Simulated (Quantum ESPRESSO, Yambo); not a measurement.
# A GW run on AgBr (Bromargyrite) in Yambo, with inputs changed

Aim: change inputs of a GW run on AgBr (Bromargyrite) and see what moves.

Main program and level: Yambo 5.3.0; PBE and many-body steps on it, plane waves.

## 1. Starting point

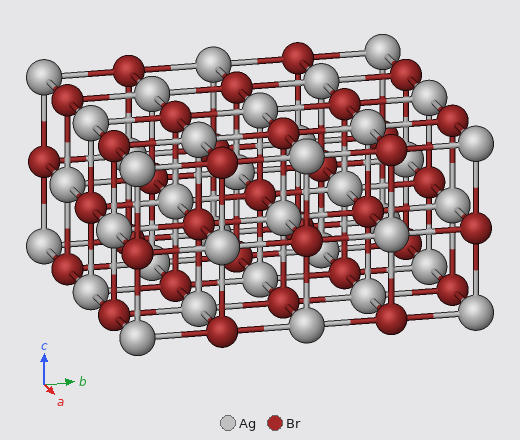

The starting structure, seen slightly off an axis (silver light grey, bromine red). 2×2×1 cells are drawn. This picture shows the conventional cell, with its axes. Some periodic images of atoms are drawn too.

As a file:

```
Ag Br
1.0
     0.00000    2.88725    2.88725
     2.88725    0.00000    2.88725
     2.88725    2.88725    0.00000
Ag Br
1 1
Direct
  0.00000 0.00000 0.00000
  0.50000 0.50000 0.50000
```

The cell and positions come from the Crystallography Open Database and are kept as given unless a step says otherwise.

## 2. Base

This step: Yambo 5.3.0; G0W0 on PBE, plane waves, norm-conserving pseudopotentials.

Now the one-shot GW correction: screening in the RPA, then the self-energy of the levels asked for.

gw2.in

```
HF_and_locXC
gw0
dyson
ppa
em1d
rim_cut
RandQpts= 1000000
RandGvec= 1 RL
EXXRLvcs= 76 Ry
VXCRLvcs= 304 Ry
Chimod= "HARTREE"
% BndsRnXp
 1 | 249 |
%
NGsBlkXp= 17 Ry
% LongDrXp
 1 | 1 | 1 |
%
% GbndRnge
 1 | 249 |
%
DysSolver= "n"
ExtendOut
PPAPntXp= 27.21138 eV
% QPkrange
 3 | 3 | 17 | 20 |
 1 | 1 | 17 | 20 |
%
```

The run is started by

```sh
$ OMP_NUM_THREADS=1 mpirun -n 4 yambo -F gw2.in -J gw2 -C gw2 > gw2.log
```

The log of the run:

```text
 Yambo, version 5.3.0

 [02] CORE Variables Setup
 =========================

  [... cell, symmetries and grids as in the set-up ...]

  [02.05] Energies & Occupations
  ==============================

  [X] === General ===
  [X] Electronic Temperature                        :  0.000000  0.000000 [eV K]
  [X] Bosonic    Temperature                        :  0.000000  0.000000 [eV K]
  [X] Finite Temperature mode                       : no
  [X] El. density                                   :  0.74786E+24 [cm-3]
  [X] Fermi Level                                   :  9.392987 [eV]

  [X] === Gaps and Widths ===
  [X] Conduction Band Min                           :  0.676466 [eV]
  [X] Valence Band Max                              :  0.000000 [eV]
  [X] Filled Bands                                  :  18
  [X] Empty Bands                                   :    19   585
  [X] Direct Gap                                    :  2.544364 [eV]
  [X] Direct Gap localized at k                     :  1
  [X] Indirect Gap                                  :  0.676466 [eV]
  [X] Indirect Gap between kpts                     :  3  1
  [X] Last valence band width                       :  2.238986 [eV]
  [X] 1st conduction band width                     :  4.251732 [eV]

 [03] Transferred momenta grid and indexing
 ==========================================

 IBZ Q-points                                      :   8
 BZ  Q-points                                      :   64

 K/Q-points units:
 rlu = crystal or reduced units; cc = cartesian coordinates; iku = interal k-units

 Q [1]          [rlu]:  0.000000  0.000000  0.000000
 Q [2]          [rlu]:  0.87369E-17  0.87369E-17  0.25000
 Q [3]          [rlu]: -0.17474E-16 -0.17474E-16 -0.50000
 Q [4]          [rlu]: -0.27823E-16  0.25000      0.25000
 Q [5]          [rlu]: -0.58773E-17  0.25000      0.50000
 Q [6]          [rlu]: -0.17474E-16  0.25000     -0.25000
 Q [7]          [rlu]:  0.55646E-16 -0.50000     -0.50000
 Q [8]          [rlu]:  0.250000 -0.500000 -0.250000

 [04] Coloumb potential Random Integration (RIM)
 ===============================================

  [04.01] RIM initialization
  ==========================

  * Diagonal components only detected *

  8 x (sBL volume)        :  0.095449 [a.u.]
  sBZ random points       :  1000000
  Points outside the sBZ  :   7987327
  RL volume               :  0.763589 [a.u.]
  Integrated volume       :  0.764801 [a.u.]

  [04.02] RIM integrals
  =====================

  Gamma point sphere radius             :  0.082897 [a.u.]
  Points outside the sphere             :   799513
  [Int_sBZ(q=0) 1/q^2]*(Vol_sBZ)^(-1/3) =:  7.764325
                                 should be <:  7.795600

  Summary of Coulomb integrals for non-metallic bands |Q|[au] RIM/Bare

  Q [1] 0.100000E-4 0.995988 * Q [2] 0.249326 1.066027
  Q [4] 0.287897 1.065367 * Q [6] 0.407147 1.027704
  Q [5] 0.477423 1.020621 * Q [3] 0.498652 1.018189
  Q [7] 0.575793 1.014680 * Q [8] 0.643756 1.011664

 [05] Dipoles
 ============

  [05.01] Setup: observables and procedures
  =========================================

 [06] Dynamic Dielectric Matrix (PPA)
 ====================================

 [WR./gw2//ndb.pp]---------------------------------------------------------------
  Brillouin Zone Q/K grids (IBZ/BZ)                :    8   64    8   64
  RL vectors                                       :   4477 [WF]
  Coulomb cutoff potential                         : none
  Electronic Temperature                           :  0.000000 [K]
  Bosonic    Temperature                           :  0.000000 [K]
  PPA    diel. fun.  energies                      : Perdew, Burke & Ernzerhof(X)+Perdew, Burke & Ernzerhof(C)
  wavefunctions                                    : Perdew, Burke & Ernzerhof(X)+Perdew, Burke & Ernzerhof(C)
  Global Gauge                                     : length
  X matrix size                                    :   411
  X band range                                     :    1  249
  X e/h energy range                               : -1.000000 -1.000000 [eV]
  X Time ordering                                  : R
  X Hxc Kernel                                     : HARTREE
  X Drude frequency                                :  0.000000  0.000000
  X poles                                          :  100.0000 [o/o]
  RL vectors in the sum                            :   4477
  [r,Vnl] included                                 : yes
  Field direction                                  :  0.577350E-5  0.577350E-5  0.577350E-5
  BZ energy Double Grid                            : no
  BZ energy DbGd points                            : 0
  BZ Q point size factor                           : -1.000000
  X Optical Averaged directions                    : none

 [07] Local Exchange-Correlation + Non-Local Fock
 ================================================

 [VXC] Plane waves :  29123
 [EXS] Plane waves :   3719

 QP @ state[ 1 ] K range:  1  1
 QP @ state[ 1 ] b range:  17  20
 QP @ state[ 2 ] K range:  3  3
 QP @ state[ 2 ] b range:  17  20

 [xc] Functional : Perdew, Burke & Ernzerhof(X)+Perdew, Burke & Ernzerhof(C)
 [xc] LIBXC used to calculate xc functional
  PP Number of Atomic Species                      :  2
  NLCC RL compoments                               :  29123
  PP Number of Atomic Species                      :  2
  NLCC RL compoments                               :  29123

 [xc] E_xc :  -26.50061 [Ha]
      E_xc :  -53.00121 [Ry]

  Local XC kind (lXC) : Perdew, Burke & Ernzerhof(X)+Perdew, Burke & Ernzerhof(C)
  Non-Local XC kind (nlXC) : Hartree-Fock

  Corrections @ K [1] :  [eV]
 <17|nlXC|17> = -19.81457 -0.33566E-17 <17|lXC|17> = -14.89958  0.000000
 <18|nlXC|18> = -19.81461  0.28043E-18 <18|lXC|18> = -14.89958  0.000000
 <19|nlXC|19> = -7.855291  0.17582E-17 <19|lXC|19> = -11.58100  0.000000
 <20|nlXC|20> = -6.470592  0.19237E-17 <20|lXC|20> = -11.58770  0.000000

  Corrections @ K [3] :  [eV]
 <17|nlXC|17> = -26.08885 -0.96392E-17 <17|lXC|17> = -20.90963  0.37763E-15
 <18|nlXC|18> = -26.08887 -0.30880E-17 <18|lXC|18> = -20.90963  0.000000
 <19|nlXC|19> = -5.381687 -0.87890E-18 <19|lXC|19> = -9.309768  0.18882E-15
 <20|nlXC|20> = -9.470414 -0.14922E-17 <20|lXC|20> = -14.51292  0.000000

 [08] Dyson equation: Newton solver
 ==================================

  [08.01] G0W0 (W PPA)
  ====================

  [  GW  ] Bands range     :    1  249
  [GW/PPA] G damping       :  0.100000 [eV]

  QP @ state[ 1 ] K range:  1  1
  QP @ state[ 1 ] b range:  17  20
  QP @ state[ 2 ] K range:  3  3
  QP @ state[ 2 ] b range:  17  20

   Sc/G bands                                       :    1  249
   Sc/G damping                                     :  0.100000 ev
   Sc bands terminator                              : no
   Sx RL components                                 :   3719

   QP @ state[ 1 ] K range                          :  1  1
   QP @ state[ 1 ] b range                          :  17  20
   QP @ state[ 2 ] K range                          :  3  3
   QP @ state[ 2 ] b range                          :  17  20
   GF energies kind                                 : Perdew, Burke & Ernzerhof(X)+Perdew, Burke & Ernzerhof(C)
   GF WF`s kind                                     : Perdew, Burke & Ernzerhof(X)+Perdew, Burke & Ernzerhof(C)
   Xs energies kind                                 : Perdew, Burke & Ernzerhof(X)+Perdew, Burke & Ernzerhof(C)
   Xs WF`s kind                                     : Perdew, Burke & Ernzerhof(X)+Perdew, Burke & Ernzerhof(C)

 [11] Game Over & Game summary
```

Run time: 7.3 min. Hardware: 4 MPI ranks of Intel Xeon 6975P-C (Granite Rapids), shared host; peak memory 2 GiB.

This step gave:

```
G0W0 gap on the points computed              : 2.105 eV
starting gap on the mesh                     : 0.6765 eV
k of the valence top                         : 0, 0, -0.5
k of the conduction bottom                   : 0, 0, 0
least direct G0W0 gap on the computed points : 4.469 eV
Z at the valence top                         : 0.8009
Z at the conduction bottom                   : 0.8276
```

The gap on the mesh goes from 0.68 eV to 2.10 eV, a correction of +1.43 eV.

## 3. Field direction

gw6.in, as its differences from gw2.in of step 2:

```diff
@@ -16,3 +16,3 @@
 % LongDrXp
- 1 | 1 | 1 |
+ 1 | 0 | 0 |
 %
```

The run is started by

```sh
$ OMP_NUM_THREADS=1 mpirun -n 4 yambo -F gw6.in -J gw6 -C gw6 > gw6.log
```

The log of the run:

```text
 Yambo, version 5.3.0

 [02] CORE Variables Setup
 =========================

  [... cell, symmetries and grids as in the set-up ...]

  [02.05] Energies & Occupations
  ==============================

  [X] === General ===
  [X] Electronic Temperature                        :  0.000000  0.000000 [eV K]
  [X] Bosonic    Temperature                        :  0.000000  0.000000 [eV K]
  [X] Finite Temperature mode                       : no
  [X] El. density                                   :  0.74786E+24 [cm-3]
  [X] Fermi Level                                   :  9.392987 [eV]

  [X] === Gaps and Widths ===
  [X] Conduction Band Min                           :  0.676466 [eV]
  [X] Valence Band Max                              :  0.000000 [eV]
  [X] Filled Bands                                  :  18
  [X] Empty Bands                                   :    19   585
  [X] Direct Gap                                    :  2.544364 [eV]
  [X] Direct Gap localized at k                     :  1
  [X] Indirect Gap                                  :  0.676466 [eV]
  [X] Indirect Gap between kpts                     :  3  1
  [X] Last valence band width                       :  2.238986 [eV]
  [X] 1st conduction band width                     :  4.251732 [eV]

 [03] Transferred momenta grid and indexing
 ==========================================

 IBZ Q-points                                      :   8
 BZ  Q-points                                      :   64

 K/Q-points units:
 rlu = crystal or reduced units; cc = cartesian coordinates; iku = interal k-units

 Q [1]          [rlu]:  0.000000  0.000000  0.000000
 Q [2]          [rlu]:  0.87369E-17  0.87369E-17  0.25000
 Q [3]          [rlu]: -0.17474E-16 -0.17474E-16 -0.50000
[...]
NLCC RL compoments                               :  29123
  PP Number of Atomic Species                      :  2
  NLCC RL compoments                               :  29123

 [xc] E_xc :  -26.50061 [Ha]
      E_xc :  -53.00121 [Ry]

  Local XC kind (lXC) : Perdew, Burke & Ernzerhof(X)+Perdew, Burke & Ernzerhof(C)
  Non-Local XC kind (nlXC) : Hartree-Fock

  Corrections @ K [1] :  [eV]
 <17|nlXC|17> = -19.81457 -0.33566E-17 <17|lXC|17> = -14.89958  0.000000
 <18|nlXC|18> = -19.81461  0.28043E-18 <18|lXC|18> = -14.89958  0.000000
 <19|nlXC|19> = -7.855291  0.17582E-17 <19|lXC|19> = -11.58100  0.000000
[...]
Corrections @ K [3] :  [eV]
[...]
<19|nlXC|19> = -5.381687 -0.87890E-18 <19|lXC|19> = -9.309768  0.18882E-15
 <20|nlXC|20> = -9.470414 -0.14922E-17 <20|lXC|20> = -14.51292  0.000000

 [08] Dyson equation: Newton solver
 ==================================

  [08.01] G0W0 (W PPA)
  ====================

  [  GW  ] Bands range     :    1  249
  [GW/PPA] G damping       :  0.100000 [eV]

  QP @ state[ 1 ] K range:  1  1
  QP @ state[ 1 ] b range:  17  20
  QP @ state[ 2 ] K range:  3  3
  QP @ state[ 2 ] b range:  17  20

   Sc/G bands                                       :    1  249
   Sc/G damping                                     :  0.100000 ev
   Sc bands terminator                              : no
   Sx RL components                                 :   3719

   QP @ state[ 1 ] K range                          :  1  1
   QP @ state[ 1 ] b range                          :  17  20
   QP @ state[ 2 ] K range                          :  3  3
   QP @ state[ 2 ] b range                          :  17  20
   GF energies kind                                 : Perdew, Burke & Ernzerhof(X)+Perdew, Burke & Ernzerhof(C)
   GF WF`s kind                                     : Perdew, Burke & Ernzerhof(X)+Perdew, Burke & Ernzerhof(C)
   Xs energies kind                                 : Perdew, Burke & Ernzerhof(X)+Perdew, Burke & Ernzerhof(C)
   Xs WF`s kind                                     : Perdew, Burke & Ernzerhof(X)+Perdew, Burke & Ernzerhof(C)

 [11] Game Over & Game summary
```

Wall time 7.6 min (4 MPI ranks); peak memory 2 GiB; 27 min of CPU time.

Numbers from this step:

- G0W0 gap on the points computed: 2.105 eV
- starting gap on the mesh: 0.6765 eV
- k of the valence top: 0, 0, -0.5
- k of the conduction bottom: 0, 0, 0
- least direct G0W0 gap on the computed points: 4.468 eV
- Z at the valence top: 0.8009
- Z at the conduction bottom: 0.8276

Against G0W0 in Yambo (4×4×4 mesh, 249 bands, screening to 231.3 eV, Godby-Needs plasmon pole), the gap moves by +0.000 eV.

(Continued in part 2 of 2.)

[Paths, hosts, dates, memory and timing lines, banners, echoed tables and standing remarks are left out of the program output.]

[Logs are printed without paths, hosts, clocks, repeated set-up lines and the standing remarks that a program may print on its own settings, such as how far it seeks lower states.]

[Runs of the session that timed out or met a known fault of the program may be left out.]

[Hosts, paths, dates, database ids (printed as entryN), source tags and the programs' standing remarks are cut or masked in the printed files.]

[This study's Quantum ESPRESSO runs used version 7.5.]
